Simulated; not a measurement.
**Single-point calculation of Ga₃H₈N₃**

Ga₃H₈N₃ (28 atoms in the cell), computed with DFT, PBE, plane waves, PAW, no spin polarisation.

The structure derives from an entry of the Crystallography Open Database.

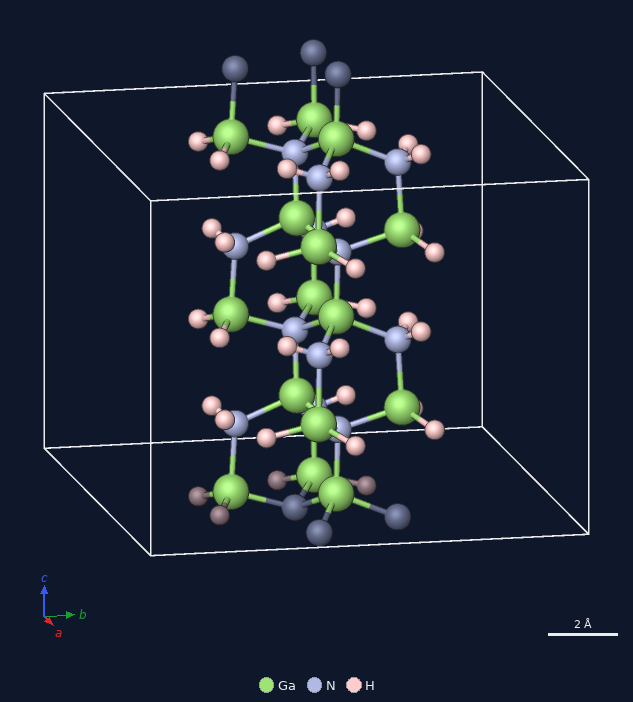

*The structure (ball-and-stick view of the 2 repeat of the cell, with the vacuum cut short, seen slightly off an axis; neighbours outside the cell are drawn fainter). An atom can appear more than once, as a periodic image.*

**Input**
```yaml
crystal:
  lattice:
    - [16.4, 0.0, 0.0]
    - [0.0, 15.4, 0.0]
    - [0.0, 0.0, 5.3278048707]
  atoms:
    - { symbol: Ga, position: [0.4500133499, 0.3451940184, 0.9855514326] }
    - { symbol: Ga, position: [0.3491218393, 0.5313245933, 0.985552385] }
    - { symbol: Ga, position: [0.545243508, 0.5278130875, 1.0131790427] }
    - { symbol: Ga, position: [0.454756492, 0.4721869125, 0.5131790427] }
    - { symbol: Ga, position: [0.6508781607, 0.4686754067, 0.485552385] }
    - { symbol: Ga, position: [0.5499866501, 0.6548059816, 0.4855514326] }
    - { symbol: "N", position: [0.4507415318, 0.3533285512, 0.3684198527] }
    - { symbol: "N", position: [0.3560975167, 0.527928747, 0.3684209672] }
    - { symbol: "N", position: [0.5494638886, 0.5304085226, 0.3785747307] }
    - { symbol: "N", position: [0.4505361114, 0.4695914774, 0.8785747307] }
    - { symbol: "N", position: [0.6439024833, 0.472071253, 0.8684209672] }
    - { symbol: "N", position: [0.5492584682, 0.6466714488, 0.8684198527] }
    - { symbol: H, position: [0.367440352, 0.3008795468, 0.9082665416] }
    - { symbol: H, position: [0.5351117475, 0.3034155681, 0.9158936091] }
    - { symbol: H, position: [0.2717873536, 0.4773402212, 0.9082778937] }
    - { symbol: H, position: [0.3577089443, 0.6306938612, 0.9158897697] }
    - { symbol: H, position: [0.6422910557, 0.3693061388, 0.4158897697] }
    - { symbol: H, position: [0.7282126464, 0.5226597788, 0.4082778937] }
    - { symbol: H, position: [0.4648882525, 0.6965844319, 0.4158936091] }
    - { symbol: H, position: [0.632559648, 0.6991204532, 0.4082665416] }
    - { symbol: H, position: [0.4024955105, 0.3192114748, 0.440370411] }
    - { symbol: H, position: [0.5018057942, 0.3211060742, 0.4291960489] }
    - { symbol: H, position: [0.3042280846, 0.5004964683, 0.4403728353] }
    - { symbol: H, position: [0.355431609, 0.5911350919, 0.42919391] }
    - { symbol: H, position: [0.644568391, 0.4088649081, 0.92919391] }
    - { symbol: H, position: [0.6957719154, 0.4995035317, 0.9403728353] }
    - { symbol: H, position: [0.4981942058, 0.6788939258, 0.9291960489] }
    - { symbol: H, position: [0.5975044895, 0.6807885252, 0.940370411] }
basis:
  ecutwfc: 420
kpoints:
  mp_grid: { grid: [1, 1, 6], shift: [0.0, 0.0, 0.5] }
hamiltonian:
  xc: pbe
scf:
  occupations: { method: gaussian, width: 0.05 }
output:
  forces: true
  eigenvalues: true
  stress: true
```

Hardware: 4 threads of Intel Xeon (Granite Rapids), 32 GiB of memory available, shared host.

Launch command:
```bash
dft run input.yaml --threads 4 --pin off --max-ram 11264MiB --backend cpu --events-out ev --progress --plain --runs-dir out
```

**The program's output**
```
Engine: dft, x86_64-unknown-linux-gnu
Pseudopotentials: kind: paw
Pseudopotential: Ga, paw, valence charge 13, recommended cutoff 420 eV (normal), Ga.paw
Pseudopotential: N, paw, valence charge 5, recommended cutoff 420 eV (normal), N.paw
Pseudopotential: H, paw, valence charge 1, recommended cutoff 420 eV (normal), H.paw
Functional definition: PBE
  parameter kappa = 0.804
  parameter beta = 0.06672455060314922
  exchange = pbe_x(kappa = kappa, mu = beta*pi^2/3)
  correlation = pbe_c(beta = beta)
Crystal: 28 atoms, lattice volume = 1345.590 Å³
Basis set: ecut = 420 eV, 26249 PW (Γ), exchange–correlation on 240×216×72 points (8 copies of the dense FFT grid, shifted against one another)
Bands: 90, of which v1, the nominal top of the filled ones, is band 62 counted from 1 (61 counted from 0)
Symmetry: 2 space group operations
Space group: P21 (ITA 4), of the structure as read, at distance tolerance 1.1e-4 Å
k-points: 3 of 6 (time reversal used)
Non-local potential: Ga, projectors of the file, l = 0: 2, l = 1: 2, l = 2: 3, l = 3: 1
Non-local potential: N, projectors of the file, l = 0: 2, l = 1: 2, l = 2: 1
Non-local potential: H, projectors of the file, l = 0: 2, l = 1: 1
PAW form: soft (Blöchl's): semilocal exchange-correlation on the pseudo side does not see the compensation charge
PAW one-centre angular grid: Ga, 590 points (default); XC on 64 Gauss nodes
PAW one-centre angular grid: N, 110 points (default); XC on 64 Gauss nodes
PAW one-centre angular grid: H, 110 points (default); XC on 64 Gauss nodes
Initial density: superposition of atomic densities (neutral atoms: chi_scale 0, normalization atom), corrected by the library's trained network
Initial wavefunctions: pseudopotential atomic-orbital guess
Functional: x = pbe(κ = 0.804, μ = 0.2195149727645171), c = pbe(β = 0.06672455060314922)
SCF iter   1: F=—  HF=-25261.730402 eV  |F-HF|=—  |Δ(HF+E_count)|=         —  Δρ=1.41e-3  dr2=4.61e-2  ethr=1.77e-3  ⟨swp⟩=7.0  Hψ=1355  notcnv=0  defer=16
preconditioner: auto → Resta (q_TF=auto, 1.834 Å⁻¹)  ε∞=1.5  [insulator: Δε(μ)=4.816 eV  Ē_g=15.665 eV  σ=0.050 eV  W_gap=1.00  n_scr=142 (ndim 8)  ℏωp=11.3 eV  f_vac=0.751  D(μ)=0.00/eV (n_scr^D=0)  ε∞_Penn≈1.5  vacuum switching on, ρ_ref=1.8e-2 e/Å³]
SCF iter   2: F=—  HF=-25261.731995 eV  |F-HF|=—  |Δ(HF+E_count)|=   1.59e-3  Δρ=9.66e-4  dr2=1.39e-2  ethr=3.72e-5  ⟨swp⟩=2.3  Hψ=395  notcnv=0  defer=68
SCF iter   3: F=—  HF=-25261.731143 eV  |F-HF|=—  |Δ(HF+E_count)|=   8.52e-4  Δρ=3.45e-4  dr2=1.80e-3  ethr=1.12e-5  ⟨swp⟩=2.0  Hψ=376  notcnv=0  defer=14
automatic band count: iteration 3 solves 72 bands in place of 90: the levels show a gap, and the empty bands left out lie too high to hold charge; the band table lists the bands solved (type scf.n_extra_bands for more)
SCF iter   4: F=—  HF=-25261.732527 eV  |F-HF|=—  |Δ(HF+E_count)|=   1.38e-3  Δρ=1.32e-4  dr2=2.40e-4  ethr=1.45e-6  ⟨swp⟩=2.0  Hψ=280  notcnv=0  defer=14
SCF iter   5: F=—  HF=-25261.732851 eV  |F-HF|=—  |Δ(HF+E_count)|=   3.24e-4  Δρ=2.98e-5  dr2=1.15e-5  ethr=1.94e-7  ⟨swp⟩=2.0  Hψ=388  notcnv=0  defer=14
SCF iter   6: F=—  HF=-25261.733021 eV  |F-HF|=—  |Δ(HF+E_count)|=   1.70e-4  Δρ=1.02e-5  dr2=1.18e-6  ethr=9.26e-9  ⟨swp⟩=2.0  Hψ=380  notcnv=0  defer=14
SCF iter   7: F=—  HF=-25261.733023 eV  |F-HF|=—  |Δ(HF+E_count)|=   1.11e-6  Δρ=3.06e-6  dr2=1.03e-7  ethr=9.55e-10  ⟨swp⟩=2.0  Hψ=388  notcnv=0  defer=14
SCF iter   8: F=-25261.733023 eV  HF=-25261.733023 eV  |F-HF|=3.28e-8  |Δ(HF+E_count)|=   1.34e-7  Δρ=1.02e-6  dr2=1.13e-8  ethr=8.06e-11  ⟨swp⟩=15.0  Hψ=1049  notcnv=0
SCF 1 converged in 8 iterations: F = -25261.733023 eV  dr2 = 1.13e-8
  greatest PAW one-centre occupation: 0.995 electrons in one spin orbital (limit 2), on the Ga atom at site 3 (counted from 0), in its partial waves of l = 2
SCF converged after 8 iterations
Free energy (F): -25261.733023 eV
Harris-Foulkes:  -25261.733023 eV  (|F-HF|=3.28e-8)
Internal energy: -25261.733023 eV  (E = F + TS)
E sigma→0 (E₀):  -25261.733023 eV
Fermi energy:    -2.133723 eV
--- Per-component energies (eV) ---
  E_band       = -1637.097344
  E_kinetic    = 1695.729748
  E_local      = -63220.102857  (includes V_loc(G=0)·N_el)
  E_nonlocal   = 2859.535968
  E_hartree    = 30312.661564
  E_xc         = -911.138211
  E_vxc        = -981.776737  (∫ρ·V_xc dr)
  E_paw        = -12719.809568  (= ΣΔE_a)
  E_vpaw       = -2615.787318  (= ΣTr[D̂ρ^β])
  E_aug_tail   = -0.019805  (compensation charges beyond the density's cutoff)
  E_ewald      = 16721.410139
  E_smearing   = -0.000000  (= −TS)
  E_closure    = -0.000000  (closes the sum)
  Σ components = -25261.733023   (vs F -25261.733023, Δ=0.00e0)
--- Forces (eV/Å), atoms counted from 1 ---
  atom   1  Ga    -0.00372760    -0.00032395     0.00100690
  atom   2  Ga    -0.00228014    -0.00306793     0.00105349
  atom   3  Ga     0.00634116     0.00353390    -0.00587816
  atom   4  Ga    -0.00634116    -0.00353390    -0.00587816
  atom   5  Ga     0.00228014     0.00306793     0.00105349
  atom   6  Ga     0.00372760     0.00032395     0.00100690
  atom   7  N      0.01093349     0.00066240    -0.00003818
  atom   8  N      0.00629203     0.00900896    -0.00003674
  atom   9  N     -0.00062126    -0.00037720     0.00343039
  atom  10  N      0.00062126     0.00037720     0.00343039
  atom  11  N     -0.00629203    -0.00900896    -0.00003674
  atom  12  N     -0.01093349    -0.00066240    -0.00003818
  atom  13  H     -0.00108074    -0.00028907    -0.00135613
  atom  14  H      0.00127407     0.00239166     0.00120257
  atom  15  H     -0.00077859    -0.00077999    -0.00140284
  atom  16  H      0.00276797    -0.00004393     0.00118325
  atom  17  H     -0.00276797     0.00004393     0.00118325
  atom  18  H      0.00077859     0.00077999    -0.00140284
  atom  19  H     -0.00127407    -0.00239166     0.00120257
  atom  20  H      0.00108074     0.00028907    -0.00135613
  atom  21  H     -0.00682845    -0.00048718     0.00448247
  atom  22  H     -0.00227969    -0.00012608    -0.00406017
  atom  23  H     -0.00384269    -0.00557619     0.00448500
  atom  24  H     -0.00127386    -0.00194957    -0.00402358
  atom  25  H      0.00127386     0.00194957    -0.00402358
  atom  26  H      0.00384269     0.00557619     0.00448500
  atom  27  H      0.00227969     0.00012608    -0.00406017
  atom  28  H      0.00682845     0.00048718     0.00448247
  max |Σ_I F_I| component: 9.65e-5 eV/Å
--- Stress (GPa, compression-positive) ---
        0.003754       0.004059       0.000000
        0.004059      -0.000254       0.000000
        0.000000       0.000000       0.025928
  P = ⅓ Tr σ = 0.0098 GPa (0.098 kbar)
--- Band table (eV) ---
  k-point 0: bands = ["-20.3036", "-20.2351", "-20.1184", "-20.1097", "-18.7122", "-18.5721", "-17.3159", "-17.2898", "-17.2714", "-17.2591", "-17.2272", "-17.2159", "-17.2060", "-17.2011", "-17.0173", "-16.9353", "-16.7422", "-16.7332", "-16.7288", "-16.7252", "-16.7081", "-16.7074", "-16.7053", "-16.6945", "-16.6615", "-16.6565", "-16.6557", "-16.6398", "-16.6303", "-16.6250", "-16.6196", "-16.6096", "-16.5993", "-16.5960", "-15.8904", "-15.3993", "-10.8851", "-10.7713", "-10.7011", "-10.5294", "-10.1723", "-9.8103", "-9.6921", "-9.5734", "-9.4975", "-9.0969", "-7.9473", "-7.6821", "-7.5831", "-7.3978", "-7.1296", "-6.7103", "-6.6456", "-6.1193", "-5.5620", "-5.3655", "-5.1874", "-5.1723", "-4.8825", "-4.7230", "-4.5728", "-4.5697", "0.4807", "0.7063", "0.9202", "1.2612", "1.4635", "1.5831", "1.6255", "1.7476", "1.8793", "1.9888"]
  k-point 1: bands = ["-20.2738", "-20.2240", "-20.1051", "-20.0987", "-18.6762", "-18.5731", "-17.3206", "-17.2990", "-17.2643", "-17.2441", "-17.2384", "-17.2048", "-17.2034", "-17.1862", "-17.0142", "-16.9411", "-16.7447", "-16.7371", "-16.7290", "-16.7289", "-16.7190", "-16.7118", "-16.7102", "-16.7068", "-16.6711", "-16.6575", "-16.6563", "-16.6536", "-16.6300", "-16.6267", "-16.6200", "-16.6139", "-16.6029", "-16.5992", "-15.9123", "-15.5826", "-10.8375", "-10.7358", "-10.7022", "-10.5457", "-10.3481", "-10.1590", "-9.7983", "-9.7826", "-9.4209", "-9.0218", "-7.7043", "-7.6941", "-7.5031", "-6.8900", "-6.6459", "-6.5254", "-6.2094", "-5.9725", "-5.5285", "-5.4667", "-5.2784", "-5.2217", "-4.9232", "-4.7905", "-4.6941", "-4.6871", "0.3134", "0.6887", "0.8644", "1.1587", "1.2227", "1.3074", "1.7666", "1.7817", "1.8798", "1.9833"]
  k-point 2: bands = ["-20.2371", "-20.2191", "-20.0908", "-20.0885", "-18.6252", "-18.5873", "-17.3196", "-17.3106", "-17.2584", "-17.2541", "-17.2127", "-17.1991", "-17.1937", "-17.1837", "-16.9941", "-16.9604", "-16.7457", "-16.7427", "-16.7425", "-16.7397", "-16.7247", "-16.7224", "-16.7118", "-16.7096", "-16.6790", "-16.6730", "-16.6582", "-16.6576", "-16.6294", "-16.6284", "-16.6198", "-16.6180", "-16.6036", "-16.6022", "-15.9015", "-15.7916", "-10.7700", "-10.7198", "-10.6754", "-10.6001", "-10.4108", "-10.3675", "-9.9861", "-9.9809", "-9.3229", "-9.1727", "-7.5977", "-7.5019", "-7.0256", "-6.6769", "-6.1452", "-6.0264", "-6.0081", "-5.8473", "-5.5502", "-5.5096", "-5.4045", "-5.2604", "-5.0185", "-4.8841", "-4.8580", "-4.8253", "0.3022", "0.3253", "0.6283", "0.7379", "1.0272", "1.2310", "1.8759", "1.9011", "2.3055", "2.3598"]
```

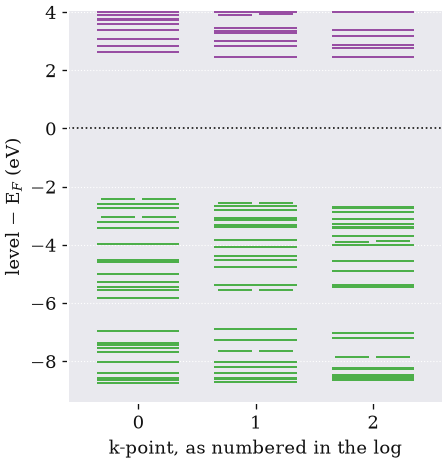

*Kohn–Sham levels near the Fermi level (dotted) at the few k-points that the log prints; levels within 0.02 eV of each other stand side by side.*

Among these points the highest filled and lowest empty levels are 4.87 eV apart, which is the gap on the mesh.

**Summary**

- outcome: converged
- electrons treated: 124
- free energy: −25261.7330 eV
- Fermi energy: −2.134 eV
- gap on the k-point mesh: 4.87 eV
- largest force (length of the vector): 0.011 eV/Å
- wall time: 5.4 s (CPU time 21 s)
- peak memory: 2.1 GiB

**Remarks**

Settings chosen away from the usual ones: kpoints.mp_grid.shift set to [0.0, 0.0, 0.5].
